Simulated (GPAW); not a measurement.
# Near-edge structure at the O K edge of Al2O3 (Corundum, R-3c)

Aim: the dependence of the O K near-edge features of Al2O3 (Corundum, R-3c) on volume.

Program: GPAW 26.7.0. Level of theory: X-ray absorption from dipole matrix elements to empty bands, plane-wave PAW revPBE. Results are calculated unless marked as measured.

**1. The structure**

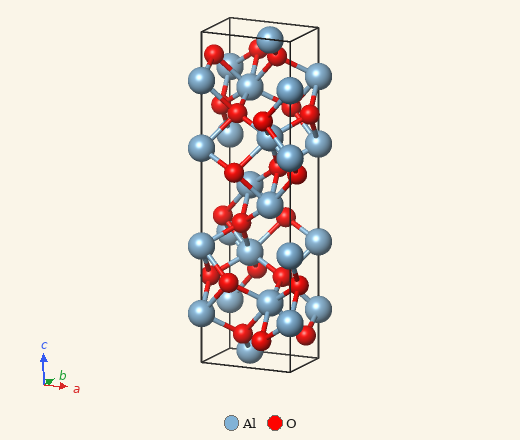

Start, viewed slightly off an axis; aluminium light blue, oxygen red. This picture shows the conventional cell, with its axes. Some periodic images of atoms are drawn too.

**2. Ground state of the crystal**

A plain self-consistent run shows whether there is a gap, which decides the set-up of the core-hole run.

Contents of scf.py:

```python
import numpy as np
from ase import Atoms
from ase.parallel import parprint, paropen
from gpaw import GPAW, PW, FermiDirac, Mixer, MixerDif, setup_paths
from gpaw.test import gen
setup_paths.insert(0, '.')
gen('O', name='nch1s', xcname='revPBE', corehole=(1, 0, 0), write_xml=True)
from gpaw.mpi import world
world.barrier()

atoms = Atoms('Al4O6',
    cell=[[2.38025, 1.37423798, 4.33186667],
     [-2.38025, 1.37423798, 4.33186667],
     [0, -2.74847596, 4.33186667]],
    scaled_positions=[[0.85216, 0.85216, 0.85216],
     [0.64784, 0.64784, 0.64784],
     [0.14784, 0.14784, 0.14784],
     [0.35216, 0.35216, 0.35216],
     [0.05668, 0.75, 0.44332],
     [0.75, 0.44332, 0.05668],
     [0.44332, 0.05668, 0.75],
     [0.94332, 0.25, 0.55668],
     [0.25, 0.55668, 0.94332],
     [0.55668, 0.94332, 0.25]],
    pbc=True)
atoms.calc = calc = GPAW(legacy_gpaw=True, mode=PW(500, force_complex_dtype=True), xc='revPBE', setups={4: 'nch1s'},
    kpts={'size': (6, 6, 6), 'gamma': True}, occupations=FermiDirac(0.05),
    charge=0, mixer=Mixer(0.1, 5, 50), maxiter=150,
    convergence={'density': 0.0001, 'eigenstates': 1e-6}, txt='scf.txt')
energy = atoms.get_potential_energy() + calc.get_reference_energy()
ef = calc.get_fermi_level()
out = dict(energy=energy, fermi=ef, forces=atoms.get_forces().tolist())
parprint(f'all-electron energy {energy:.4f} eV, Fermi level {ef:.4f} eV')
ev = np.array([[calc.get_eigenvalues(k, s) for k in range(len(calc.get_ibz_k_points()))] for s in range(calc.get_number_of_spins())])
out['homo'], out['lumo'], out['counts'] = ev[ev < ef].max(), ev[ev > ef].min(), sorted(set((ev < ef).sum((0, 2)).tolist()))
out['filled'] = (ev[:, 0] < ef).sum(1).tolist()
import json
with paropen('out.json', 'w') as f:
    json.dump(out, f)
```

Command:

```
> OMP_NUM_THREADS=1 mpirun -n 4 gpaw python scf.py
```

Numbers of over 12 decimals in the logs are rounded to 6 here.

The program printed:

```text
Input parameters:
  convergence: {density: 0.0001,
                eigenstates: 1e-06}
  kpts: {gamma: True,
         size: (6, 6, 6)}
  maxiter: 150
  mixer: {backend: pulay,
          beta: 0.1,
          method: separate,
          nmaxold: 5,
          weight: 50}
  mode: {ecut: 500.0,
         force_complex_dtype: True,
         name: pw}
  occupations: {fixmagmom: False,
                name: fermi-dirac,
                width: 0.05}
  setups: {4: nch1s}
  xc: revPBE

Initialize ...

[... PAW data sets ...]

Reference energy: -38677.800719  # eV

Spin-paired calculation

[... convergence settings ...]
Symmetries present (total): 1
  [... symmetry matrices ...]

216 k-points: 6 x 6 x 6 Monkhorst-Pack grid + [1/12,1/12,1/12]
112 k-points in the irreducible part of the Brillouin zone
       k-points in crystal coordinates                weights
   0:     0.00000000    0.00000000    0.00000000          1/216
   1:     0.00000000    0.00000000    0.16666667          2/216
   2:     0.00000000    0.00000000    0.33333333          2/216
   3:     0.00000000    0.00000000    0.50000000          1/216
   4:     0.00000000    0.16666667   -0.33333333          2/216
   5:     0.00000000    0.16666667   -0.16666667          2/216
   6:     0.00000000    0.16666667    0.00000000          2/216
   7:     0.00000000    0.16666667    0.16666667          2/216
   8:     0.00000000    0.16666667    0.33333333          2/216
   9:     0.00000000    0.16666667    0.50000000          2/216
          ...
 111:     0.50000000    0.50000000    0.50000000          1/216

Wave functions: Plane wave expansion
  Cutoff energy: 500.000 eV
  Number of coefficients (min, max): 2140, 2175
  Pulay-stress correction: 0.000000 eV/Ang^3 (de/decut=0.000000)
  Using FFTW library
  Wavefunction extrapolation:
    Improved wavefunction reuse through dual PAW basis

Occupation numbers: Fermi-Dirac:
  width: 0.0500  # eV

Eigensolver
   Davidson(niter=2)

Densities:
  Coarse grid: 27*27*27 grid
  Fine grid: 54*54*54 grid
  Total Charge: 0.000000

Density mixing:
  Method: separate
  Backend: pulay
  Linear mixing parameter: 0.1
  old densities: 5
  Width of damping distribution: 1.1
  Damping of long wavelength oscillations: 50

[... Hamiltonian set-up ...]
Number of atoms: 10
Number of atomic orbitals: 40
Number of bands in calculation: 33
Number of valence electrons: 48
Bands to converge: occupied

... initialized

Initializing position-dependent things.

Density initialized from atomic densities
Creating initial wave functions:
  33 bands from LCAO basis set

            Al

           OAl
                O
         O     O
        O
            AO

            Al

Atomic positions and initial magnetic moments

Positions:
   0 Al     0.000000    0.000000   11.074331    ( 0.0000,  0.0000,  0.0000)
   1 Al    -0.000000   -0.000000    8.419070    ( 0.0000,  0.0000,  0.0000)
   2 Al    -0.000000   -0.000000    1.921270    ( 0.0000,  0.0000,  0.0000)
   3 Al    -0.000000   -0.000000    4.576530    ( 0.0000,  0.0000,  0.0000)
   4 O     -1.650275   -0.109884    5.414833    ( 0.0000,  0.0000,  0.0000)
   5 O      0.729975    1.484122    5.414833    ( 0.0000,  0.0000,  0.0000)
   6 O      0.920300   -1.374238    5.414833    ( 0.0000,  0.0000,  0.0000)
   7 O      1.650275    0.109884    7.580767    ( 0.0000,  0.0000,  0.0000)
   8 O     -0.729975   -1.484122    7.580767    ( 0.0000,  0.0000,  0.0000)
   9 O     -0.920300    1.374238    7.580767    ( 0.0000,  0.0000,  0.0000)

Unit cell:
           periodic     x           y           z      points  spacing
  1. axis:    yes    2.380250    1.374238    4.331867    27     0.1455
  2. axis:    yes   -2.380250    1.374238    4.331867    27     0.1455
  3. axis:    yes    0.000000   -2.748476    4.331867    27     0.1455

  Lengths:   5.130223   5.130223   5.130223
  Angles:   55.286671  55.286671  55.286671

Effective grid spacing dv^(1/3) = 0.1629

iter:   1   -75.644427
iter:   2   -72.647879   -1.48  -0.76
iter:   3   -69.326762   -1.03  -0.86
iter:   4   -69.853702   -1.55  -1.22
iter:   5   -69.613387   -1.83  -1.54
iter:   6   -69.610884   -4.15  -2.51
iter:   7   -69.610561c  -4.02  -2.68
iter:   8   -69.613404c  -3.79  -2.94
iter:   9   -69.612583c  -5.72  -2.57
iter:  10   -69.610341c  -4.24  -2.62
iter:  11   -69.610276c  -5.06  -3.31
iter:  12   -69.610268c  -6.73c -3.86
iter:  13   -69.610269c  -7.49c -4.25c

Converged after 13 iterations.

Dipole moment: (-0.000000, -0.000000, 0.000000) |e|*Ang

Energy contributions relative to reference atoms: (reference = -38677.800719)

Kinetic:        +75.901838
Potential:      -62.306547
External:        +0.000000
XC:             -83.378044
Entropy (-ST):   -0.000000
Local:           +0.172485
SIC:             +0.000000
--------------------------
Free energy:    -69.610269
Extrapolated:   -69.610269

Showing only first 2 kpts
 Kpt  Band  Eigenvalues  Occupancy
  0    22      6.34131    2.00000
  0    23      6.38716    2.00000
  0    24     12.64402    0.00000
  0    25     15.58751    0.00000

  1    22      6.29786    2.00000
  1    23      6.34233    2.00000
  1    24     13.27743    0.00000
  1    25     16.10064    0.00000

Fermi level: 7.85242

Gap: 6.257 eV
Transition (v -> c):
  (s=0, k=0, n=23, [0.00, 0.00, 0.00]) -> (s=0, k=0, n=24, [0.00, 0.00, 0.00])
No difference between direct/indirect transitions

Forces in eV/Ang:
  0 Al    0.00010   -0.00004   -0.06907
  1 Al    0.00011    0.00005    0.06906
  2 Al   -0.00010    0.00004    0.06907
  3 Al   -0.00011   -0.00005   -0.06906
  4 O    -0.02986   -0.05231   -0.00004
  5 O    -0.03006    0.05221    0.00005
  6 O     0.06052    0.00010    0.00001
  7 O     0.02985    0.05230    0.00004
  8 O     0.03006   -0.05220   -0.00005
  9 O    -0.06051   -0.00010   -0.00001
Scalar-relativistic atomic revPBE calculation for O (Oxygen, Z=8)
Core hole in 1s state (1s occupation: 2.0)
300 radial gridpoints.
|------------------------------------------------|
|------------------------------------------------|
[... the atom generator's iteration count ...]

Energy contributions:
-------------------------
Kinetic:      +74.948550
XC:            -8.337853
Potential:   -141.669605
-------------------------
Total:        -75.058908

state      eigenvalue         ekin         rmax
-----------------------------------------------
1s^2.0 :   -18.924438    29.190860        0.129
2s^2.0 :    -0.881898     3.219331        0.871
2p^4.0 :    -0.329595     2.532042        0.821
-----------------------------------------------
(units: Bohr and Hartree)

Generating PAW setup
Kinetic energy of the core from tauc = 58.428538
Cutoffs:
rc(s)=1.300
rc(p)=1.130
rc(d)=1.170
rc(vbar)=1.300
rc(comp)=1.260
rc(nct)=1.300

Kinetic energy of the core states: 58.381721
Charge: 0.0
Core electrons: 2.0
Valence electrons: 6.0
Pseudo-core charge: 0.000732
Shape function alpha=6.299
Pseudo-electron charge 5.684612
state    eigenvalue         norm
--------------------------------
2s(2) :    -0.881898     1.082464
*s    :     0.118102
2p(4) :    -0.329595     0.879738
*p    :     0.670405
*d    :     0.000000
--------------------------------

Diagonalizing with gridspacing h=0.050

state   all-electron     PAW
-------------------------------
2s:      -0.881898    -0.883008
2p:      -0.329595    -0.333354
*d:                    0.048653
*f:                    0.076486
-------------------------------
all-electron energy -38747.4110 eV, Fermi level 7.8524 eV
```

Wall time 2.8 min (4 MPI ranks of Intel Xeon at 2.50GHz (Skylake/Cascade Lake), shared host); peak memory 0.27 GiB.

The mesh shows a gap of 6.26 eV, so the hole is first treated in a charged cell, without the excited electron.

**3. Reference energy of the cell**

The photon energy needs a difference of total energies, so the cell and mesh of the coming hole run are first run without a hole.

This run holds the same structure in another cell (a 5.130 → 4.760 Å, b 5.130 → 4.760 Å, α 55.3 → 117.6°, β 55.3 → 90.0°, γ 55.3 → 60.0°).

scf.py: that of step 2 with these lines changed.

```diff
@@ -11,18 +11,18 @@
 atoms = Atoms('Al4O6',
-    cell=[[2.38025, 1.37423798, 4.33186667],
-     [-2.38025, 1.37423798, 4.33186667],
-     [0, -2.74847596, 4.33186667]],
-    scaled_positions=[[0.85216, 0.85216, 0.85216],
-     [0.64784, 0.64784, 0.64784],
-     [0.14784, 0.14784, 0.14784],
-     [0.35216, 0.35216, 0.35216],
-     [0.05668, 0.75, 0.44332],
-     [0.75, 0.44332, 0.05668],
-     [0.44332, 0.05668, 0.75],
-     [0.94332, 0.25, 0.55668],
-     [0.25, 0.55668, 0.94332],
-     [0.55668, 0.94332, 0.25]],
+    cell=[[-2.38025, 4.12271393, 0],
+     [2.38025, 4.12271393, 0],
+     [-2.38025, -1.37423798, -4.33186667]],
+    scaled_positions=[[0.85216, 0.29568, 0.44352],
+     [0.64784, 0.70432, 0.05648],
+     [0.14784, 0.70432, 0.55648],
+     [0.35216, 0.29568, 0.94352],
+     [0.75, 0.80668, 0.75],
+     [0.44332, 0.5, 0.75],
+     [0.05668, 0.19332, 0.75],
+     [0.25, 0.19332, 0.25],
+     [0.55668, 0.5, 0.25],
+     [0.94332, 0.80668, 0.25]],
     pbc=True)
 atoms.calc = calc = GPAW(legacy_gpaw=True, mode=PW(500, force_complex_dtype=True), xc='revPBE', setups={4: 'nch1s'},
-    kpts={'size': (6, 6, 6), 'gamma': True}, occupations=FermiDirac(0.05),
+    kpts={'size': (5, 5, 5), 'gamma': True}, occupations=FermiDirac(0.02),
     charge=0, mixer=Mixer(0.1, 5, 50), maxiter=150,
```

The program printed:

```text
Input parameters:
  convergence: {density: 0.0001,
                eigenstates: 1e-06}
  kpts: {gamma: True,
         size: (5, 5, 5)}
  maxiter: 150
  mixer: {backend: pulay,
          beta: 0.1,
          method: separate,
          nmaxold: 5,
          weight: 50}
  mode: {ecut: 500.0,
         force_complex_dtype: True,
         name: pw}
  occupations: {fixmagmom: False,
                name: fermi-dirac,
[...]
--------------------------------
2s(2) :    -0.881898     1.082464
*s    :     0.118102
2p(4) :    -0.329595     0.879738
*p    :     0.670405
*d    :     0.000000
--------------------------------

Diagonalizing with gridspacing h=0.050

state   all-electron     PAW
-------------------------------
2s:      -0.881898    -0.883008
2p:      -0.329595    -0.333354
*d:                    0.048653
*f:                    0.076486
-------------------------------
all-electron energy -38747.4135 eV, Fermi level 7.6526 eV
[key lines of the parts left out:]
Converged after 13 iterations.
Dipole moment: (0.000000, 0.000000, -0.000000) |e|*Ang
Free energy:    -69.612760
Fermi level: 7.65264
```

Elapsed: 73 s, on 4 MPI ranks; peak memory 0.24 GiB; 4.3 min of CPU time.

Reference energy: -38747.414 eV with the cores included.

(Continued in part 2 of 4.)

[Banner, clock and machine lines of the logs are left out without a mark of their own.]

[Logs are printed without paths, hosts, clocks, repeated set-up lines and the standing remarks that a program may print on its own settings, such as how far it seeks lower states.]

[Hosts, paths, dates, database ids (printed as entryN), source tags and the programs' standing remarks are cut or masked in the printed files.]

[Lists of maxima count a maximum above −3 eV only where it reaches 4 % of the highest in the window and stands out from its surroundings by 2 % of it (1.5 % where it reaches 55 %); shoulders and weaker maxima are passed over, and of the rest the first, up to two pre-edge ones and the few strongest are named.]
